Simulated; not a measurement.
**Run report: GaSi2PH8, molecular dynamics (part 1 of 2)**

- system: GaSi2PH8
- method: RKS BLYP-d3bjatm/def2-SVP

The geometry comes from this level: PBE0-D4/def2-TZVP. Figures and captions count atoms from 1; the log counts them from 0 in places.

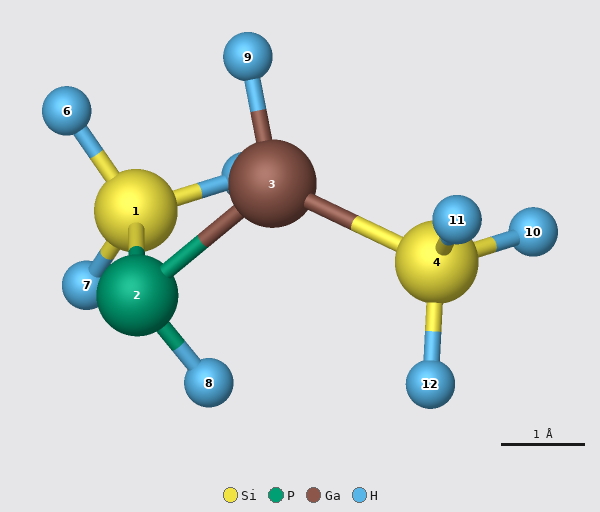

The input geometry (ball-and-stick view, seen at a tilt; atoms are numbered from 1 in the order of the input). Sticks mark near contacts. Bond lengths as drawn: Ga–H 1.57 Å, Ga–P 2.31 Å, Ga–Si 2.41 Å, H–P 1.42 Å, H–Si 1.49 Å and P–Si 2.24 Å.

### Key numbers

```json
{"quantity": "outcome", "value": "finished"}
{"quantity": "mean temperature over the second half", "value": "314 K"}
{"quantity": "trajectory", "value": "20 steps, 40 fs"}
{"quantity": "ensemble", "value": "nve"}
{"quantity": "temperature in the input", "value": "500 K"}
{"quantity": "time step", "value": "2 fs"}
{"quantity": "potential energy (last step)", "value": "−77539.0745 eV"}
{"quantity": "mean-field energy (last step)", "value": "−77538.4184 eV"}
{"quantity": "dispersion energy (last step)", "value": "−0.6560 eV"}
{"quantity": "SCF solution under orbital rotations (last step)", "value": "stable"}
{"quantity": "largest force (length of the vector) (last step)", "value": "1.124 eV/Å"}
{"quantity": "dipole moment (last step)", "value": "0.62 D"}
{"quantity": "hardware", "value": "4 threads of Arm Neoverse V2, 23 GiB of memory available, shared host"}
{"quantity": "wall time", "value": "31 s (CPU time 1.9 min)"}
{"quantity": "peak memory", "value": "0.19 GiB"}
```

### Remarks

So short a trajectory is not equilibrated.

### Input
```yaml
crystal:
  periodic: [false, false, false]
  atoms:
    - {symbol: Si, position_ang: [-0.758963, 2.473567, 0.270201]}
    - {symbol: P, position_ang: [-0.588663, 0.651738, 1.569673]}
    - {symbol: Ga, position_ang: [0.977974, -0.378284, 0.223815]}
    - {symbol: Si, position_ang: [0.601818, -2.608578, -0.608182]}
    - {symbol: H, position_ang: [-0.707201, 2.206475, -1.195523]}
    - {symbol: H, position_ang: [0.378815, 3.362252, 0.618220]}
    - {symbol: H, position_ang: [-2.042432, 3.165026, 0.559902]}
    - {symbol: H, position_ang: [-1.712130, -0.038258, 1.041550]}
    - {symbol: H, position_ang: [2.287965, 0.445517, -0.058978]}
    - {symbol: H, position_ang: [0.434602, -2.562911, -2.088700]}
    - {symbol: H, position_ang: [1.754284, -3.503434, -0.308103]}
    - {symbol: H, position_ang: [-0.626079, -3.213110, -0.023875]}
basis:
  gaussian: {orbitals: def2-SVP}
hamiltonian: {xc: {name: BLYP}, dispersion: d3bjatm}
md: {timestep: 2 fs, n_steps: 20, ensemble: nve, temperature: 500, initial_velocities: maxwell_boltzmann, seed: 900}
```

Run as:
```bash
dft run in.yaml --threads 4 --pin off --events-out ev --progress --plain --max-ram 10444MiB
```

### What the program printed
```
Functional definition: BLYP
  name "BLYP"
  cite "Becke, Phys. Rev. A 38, 3098 (1988) doi:10.1103/PhysRevA.38.3098"
  cite "Lee, Yang & Parr, Phys. Rev. B 37, 785 (1988) doi:10.1103/PhysRevB.37.785"
  parameter beta = 0.0042
  parameter a = 0.04918
  parameter b = 0.132
  parameter c = 0.2533
  parameter d = 0.349
  exchange = b88_x(beta = beta)
  correlation = lyp_c(a = a, b = b, c = c, d = d)
1418 factors; their error is unknown
mean field evaluation 1: about -77535.6372 eV, gradient 3.8e1 eV
mean field evaluation 2: about -77534.2349 eV, gradient 5.3e1 eV
mean field evaluation 4: about -77538.6660 eV, gradient 2.8e0 eV
mean field evaluation 8: about -77538.6971 eV, gradient 6.0e-2 eV
mean field evaluation 16: about -77538.6083 eV, gradient 1.8e-5 eV
mean field -77538.60826272 eV, -2849.4912960988 hartree, gradient 1.8e-5 eV, S^2 0.000000; 0 other end points of the search recorded, 0 dependent functions left out
the calculation of the forces begins
reference -77538.60869249 eV, -2849.4913118925 hartree; 41, 41 occupied and 85, 85 virtual orbitals, 1418 factors
md step     0: t =     0.00 fs  T =   500.0 K  F+E_penalty+E_count = -77539.30195678 eV  E_kin = 0.646300 eV  conserved = -77538.65565679 eV  (26 SCF iters)
these checks for a lower state are left out or cut short: starts, cluster_reference, orbital_swaps, neighbouring_geometries, increment
1418 factors; their error is unknown
mean field -77538.51553020 eV, -2849.4878882414 hartree, gradient 1.1e-5 eV, S^2 0.000000; 0 other end points of the search recorded, 0 dependent functions left out
[... from here on the field's lines of each further geometry are left out, up to the last ...]
md step     1: t =     2.00 fs  T =   437.2 K  F+E_penalty+E_count = -77539.20511617 eV  E_kin = 0.565124 eV  conserved = -77538.63999218 eV  (28 SCF iters, 3 dispersion substeps)
md step     2: t =     4.00 fs  T =   381.5 K  F+E_penalty+E_count = -77539.13121482 eV  E_kin = 0.493185 eV  conserved = -77538.63802995 eV  (28 SCF iters, 3 dispersion substeps)
md step     3: t =     6.00 fs  T =   366.0 K  F+E_penalty+E_count = -77539.12068875 eV  E_kin = 0.473125 eV  conserved = -77538.64756407 eV  (28 SCF iters, 3 dispersion substeps)
md step     4: t =     8.00 fs  T =   316.9 K  F+E_penalty+E_count = -77539.05262689 eV  E_kin = 0.409577 eV  conserved = -77538.64305024 eV  (28 SCF iters, 3 dispersion substeps)
md step     5: t =    10.00 fs  T =   260.9 K  F+E_penalty+E_count = -77538.97532370 eV  E_kin = 0.337216 eV  conserved = -77538.63810750 eV  (28 SCF iters, 3 dispersion substeps)
md step     6: t =    12.00 fs  T =   253.9 K  F+E_penalty+E_count = -77538.96605062 eV  E_kin = 0.328255 eV  conserved = -77538.63779585 eV  (29 SCF iters, 3 dispersion substeps)
md step     7: t =    14.00 fs  T =   291.5 K  F+E_penalty+E_count = -77539.02283034 eV  E_kin = 0.376814 eV  conserved = -77538.64601636 eV  (28 SCF iters, 3 dispersion substeps)
md step     8: t =    16.00 fs  T =   298.2 K  F+E_penalty+E_count = -77539.03327624 eV  E_kin = 0.385478 eV  conserved = -77538.64779820 eV  (26 SCF iters, 3 dispersion substeps)
md step     9: t =    18.00 fs  T =   271.3 K  F+E_penalty+E_count = -77538.98718022 eV  E_kin = 0.350632 eV  conserved = -77538.63654828 eV  (28 SCF iters, 3 dispersion substeps)
md step    10: t =    20.00 fs  T =   287.4 K  F+E_penalty+E_count = -77539.01588455 eV  E_kin = 0.371451 eV  conserved = -77538.64443307 eV  (28 SCF iters, 3 dispersion substeps)
md step    11: t =    22.00 fs  T =   295.8 K  F+E_penalty+E_count = -77539.03003466 eV  E_kin = 0.382391 eV  conserved = -77538.64764356 eV  (28 SCF iters, 3 dispersion substeps)
md step    12: t =    24.00 fs  T =   259.0 K  F+E_penalty+E_count = -77538.97551346 eV  E_kin = 0.334780 eV  conserved = -77538.64073352 eV  (29 SCF iters, 3 dispersion substeps)
md step    13: t =    26.00 fs  T =   240.5 K  F+E_penalty+E_count = -77538.94725400 eV  E_kin = 0.310868 eV  conserved = -77538.63638623 eV  (29 SCF iters, 3 dispersion substeps)
md step    14: t =    28.00 fs  T =   285.4 K  F+E_penalty+E_count = -77539.01020873 eV  E_kin = 0.368912 eV  conserved = -77538.64129679 eV  (28 SCF iters, 3 dispersion substeps)
md step    15: t =    30.00 fs  T =   334.2 K  F+E_penalty+E_count = -77539.08389492 eV  E_kin = 0.431973 eV  conserved = -77538.65192164 eV  (28 SCF iters, 3 dispersion substeps)
md step    16: t =    32.00 fs  T =   312.9 K  F+E_penalty+E_count = -77539.04382648 eV  E_kin = 0.404414 eV  conserved = -77538.63941223 eV  (28 SCF iters, 3 dispersion substeps)
md step    17: t =    34.00 fs  T =   322.2 K  F+E_penalty+E_count = -77539.05228139 eV  E_kin = 0.416496 eV  conserved = -77538.63578506 eV  (28 SCF iters, 3 dispersion substeps)
md step    18: t =    36.00 fs  T =   389.9 K  F+E_penalty+E_count = -77539.15521216 eV  E_kin = 0.504044 eV  conserved = -77538.65116861 eV  (27 SCF iters, 3 dispersion substeps)
md step    19: t =    38.00 fs  T =   392.6 K  F+E_penalty+E_count = -77539.15559820 eV  E_kin = 0.507418 eV  conserved = -77538.64818060 eV  (28 SCF iters, 3 dispersion substeps)
the calculation of the forces begins
reference -77538.41844801 eV, -2849.4843205368 hartree; 41, 41 occupied and 85, 85 virtual orbitals, 1418 factors
1418 factors; their error is unknown
mean field evaluation 192: about -77538.4180 eV, gradient 8.7e-4 eV
mean field -77538.41799740 eV, -2849.4843039772 hartree, gradient 1.2e-5 eV, S^2 0.000000; 1 other end points of the search recorded, 0 dependent functions left out
the calculation of the forces begins
reference -77538.41844801 eV, -2849.4843205368 hartree; 41, 41 occupied and 85, 85 virtual orbitals, 1418 factors
md step    20: t =    40.00 fs  T =   336.2 K  F+E_penalty+E_count = -77539.07401421 eV  E_kin = 0.434536 eV  conserved = -77538.63947796 eV  (27 SCF iters, 3 dispersion substeps)
```

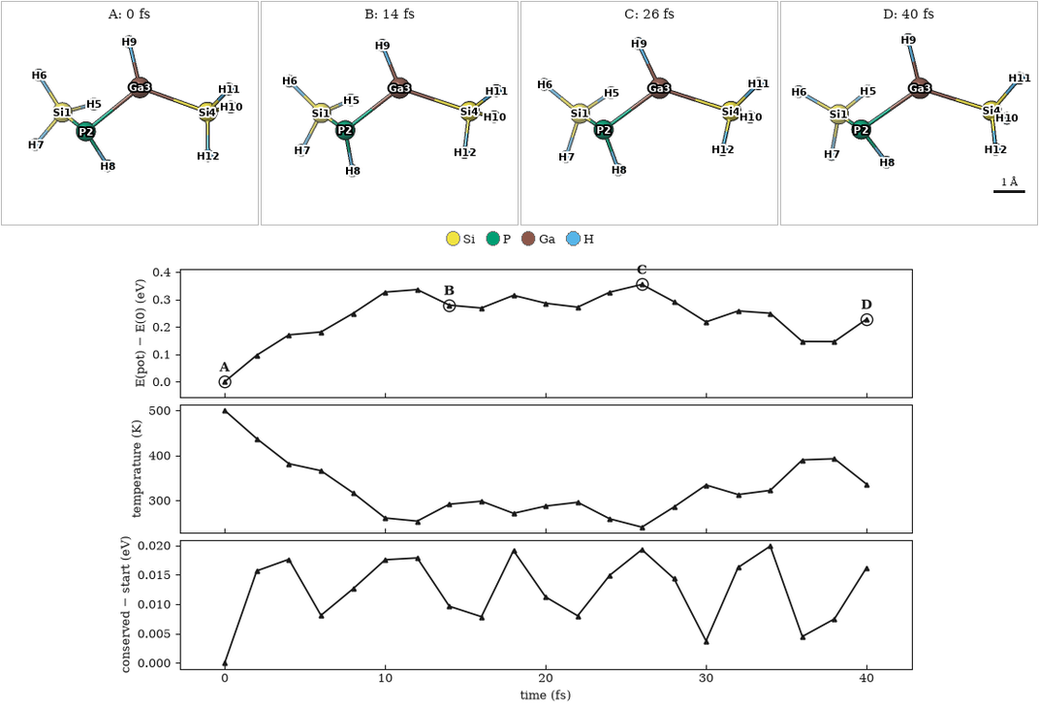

Frames of the molecular dynamics (ball-and-stick, seen at a tilt) above the curves, on which the letters mark them. The trajectory kept here has 21 frames over 40 fs. The temperature starts at 500 K, ranges from 240 to 500 K and averages 314 K over the second half. The potential energy ends 0.228 eV above its first value. The conserved quantity stays within 0.02 eV. After an unweighted best fit of the last frame on the first, the root-mean-square displacement is 0.45 Å, and H6 has moved furthest (0.73 Å).

```
Total energy: -77539.07446482 eV, -2849.5084287097 hartree
Atom 0 at    -0.857653     2.608953     0.221230 Å, force    -0.817675     0.317369    -0.103726 eV/Å
Atom 1 at    -0.531466     0.778043     1.634634 Å, force    -0.078734    -0.064067    -0.462793 eV/Å
Atom 2 at     0.983223    -0.448199     0.271903 Å, force     0.884194     0.288010     0.014877 eV/Å
Atom 3 at     0.631920    -2.712439    -0.728965 Å, force     0.658611     0.044033    -0.469305 eV/Å
Atom 4 at    -0.311339     2.479624    -1.188279 Å, force     0.116547     0.015797     0.275472 eV/Å
Atom 5 at    -0.260566     3.841703     0.916686 Å, force    -0.180274    -0.491983    -0.326089 eV/Å
Atom 6 at    -2.402069     2.845603    -0.021351 Å, force     1.040819    -0.201738     0.373098 eV/Å
Atom 7 at    -1.590624    -0.000026     1.055005 Å, force    -0.285698     0.088540     0.122521 eV/Å
Atom 8 at     2.453992     0.326325     0.153525 Å, force    -0.612196    -0.374613    -0.061519 eV/Å
Atom 9 at    -0.010848    -2.482583    -2.107319 Å, force     0.222733    -0.123041     0.427272 eV/Å
Atom 10 at     1.973948    -3.510879    -0.935252 Å, force    -0.848643     0.568035     0.133223 eV/Å
Atom 11 at    -0.294277    -3.561634     0.078818 Å, force    -0.099684    -0.066342     0.076969 eV/Å
Dipole moment:    -0.075390    -0.074952    -0.074100 e Å
```

### Trajectory as extended XYZ (Å, eV, eV/Å), 21 frames, from step=0 to step=20
```
12
Properties=species:S:1:pos:R:3:forces:R:3 step=0 time_fs=0.0 energy=-77539.30196 temperature=500.0
Si   -0.7590    2.4736    0.2702   -0.0214   0.1939  -0.1340
P    -0.5887    0.6517    1.5697    0.0777  -0.0233   0.5906
Ga    0.9780   -0.3783    0.2238    0.1312  -0.1385  -0.1198
Si    0.6018   -2.6086   -0.6082    0.0188   0.0565   0.0516
H    -0.7072    2.2065   -1.1955   -0.0006  -0.0242  -0.2407
H     0.3788    3.3623    0.6182    0.1793   0.1478   0.0557
H    -2.0424    3.1650    0.5599   -0.2205   0.1261   0.0497
H    -1.7121   -0.0383    1.0415   -0.2999  -0.1926  -0.1124
H     2.2880    0.4455   -0.0590    0.1772   0.1129  -0.0227
H     0.4346   -2.5629   -2.0887   -0.0284   0.0070  -0.2560
H     1.7543   -3.5034   -0.3081    0.1957  -0.1621   0.0432
H    -0.6261   -3.2131   -0.0239   -0.2092  -0.1035   0.0949
12
Properties=species:S:1:pos:R:3:forces:R:3 step=1 time_fs=2.0 energy=-77539.20512 temperature=437.2
Si   -0.7629    2.4786    0.2694    0.4346  -0.2920  -0.4678
P    -0.5812    0.6540    1.5668   -0.0922   0.1055   0.6144
Ga    0.9767   -0.3804    0.2288    0.4805   0.0344  -0.3250
Si    0.6088   -2.6129   -0.6180   -1.2581   0.1176   0.3709
H    -0.7171    2.2401   -1.2050    0.1221  -0.0906  -0.1902
H     0.3204    3.3969    0.6373    0.4722   0.3242   0.1144
H    -2.0268    3.1312    0.4970   -1.0468   0.4809   0.3204
H    -1.7771    0.0274    1.1090   -0.1259  -0.2395  -0.1199
H     2.3098    0.4881   -0.0379   -0.2343  -0.1680   0.0755
H     0.3817   -2.6118   -2.0817   -0.0234   0.0921  -0.4265
H     1.7021   -3.5196   -0.3437    0.8723  -0.6238   0.2045
H    -0.6498   -3.2363    0.0091    0.3989   0.2591  -0.1706
12
Properties=species:S:1:pos:R:3:forces:R:3 step=2 time_fs=4.0 energy=-77539.13122 temperature=381.5
Si   -0.7661    2.4832    0.2681    0.4336  -0.1241  -0.6209
P    -0.5739    0.6564    1.5647   -0.5653   0.1017   0.5557
Ga    0.9757   -0.3825    0.2335    0.6990   0.1162  -0.4880
Si    0.6140   -2.6170   -0.6272   -1.6116  -0.1392   0.3866
H    -0.7224    2.2703   -1.2218    0.2224  -0.1178  -0.0080
H     0.2801    3.4440    0.6607    0.3978   0.2275   0.0642
H    -2.0512    3.1157    0.4464   -1.0309   0.4021   0.3875
H    -1.8469    0.0839    1.1718    0.3394  -0.1440  -0.0446
H     2.3226    0.5243   -0.0140   -0.4899  -0.3583   0.1273
H     0.3280   -2.6571   -2.0911    0.0388   0.1643  -0.2488
H     1.6832   -3.5596   -0.3715    0.8814  -0.5710   0.1882
H    -0.6583   -3.2496    0.0355    0.6851   0.4428  -0.2993
12
Properties=species:S:1:pos:R:3:forces:R:3 step=3 time_fs=6.0 energy=-77539.12069 temperature=366.0
Si   -0.7688    2.4877    0.2658   -0.1063   0.5806  -0.5702
P    -0.5673    0.6589    1.5632   -0.9768   0.1369   0.5401
Ga    0.9750   -0.3845    0.2380    0.7391   0.0736  -0.5958
Si    0.6170   -2.6213   -0.6360   -1.0826  -0.7258   0.2055
H    -0.7191    2.2960   -1.2388    0.2786  -0.1206   0.1902
H     0.2550    3.4998    0.6866    0.0788  -0.0886  -0.0753
H    -2.1151    3.1157    0.4106   -0.1967  -0.0289   0.3236
H    -1.9037    0.1349    1.2330    0.7344  -0.0919  -0.0212
H     2.3167    0.5467    0.0149   -0.5364  -0.4126   0.1293
H     0.2757   -2.6962   -2.1100    0.1553   0.2320   0.1004
H     1.6982   -3.6214   -0.3921    0.2909   0.0174   0.0318
H    -0.6404   -3.2459    0.0504    0.6216   0.4278  -0.2584
12
Properties=species:S:1:pos:R:3:forces:R:3 step=4 time_fs=8.0 energy=-77539.05263 temperature=316.9
Si   -0.7717    2.4929    0.2628   -0.6157   1.1744  -0.4251
P    -0.5619    0.6616    1.5625   -1.0780   0.2693   0.5824
Ga    0.9748   -0.3865    0.2422    0.5847  -0.1020  -0.6468
Si    0.6185   -2.6266   -0.6444   -0.2536  -1.0965  -0.0861
H    -0.7052    2.3170   -1.2486    0.2906  -0.1181   0.2887
H     0.2330    3.5522    0.7096   -0.1992  -0.3835  -0.2039
H    -2.1866    3.1145    0.3872    0.6000  -0.3818   0.2556
H    -1.9324    0.1824    1.2933    0.8187  -0.1504  -0.0763
H     2.2902    0.5534    0.0486   -0.3687  -0.3161   0.0904
H     0.2293   -2.7264   -2.1250    0.2626   0.2861   0.3583
H     1.7242   -3.6827   -0.4114   -0.2690   0.5924  -0.1001
H    -0.5988   -3.2258    0.0555    0.2277   0.2263  -0.0370
```
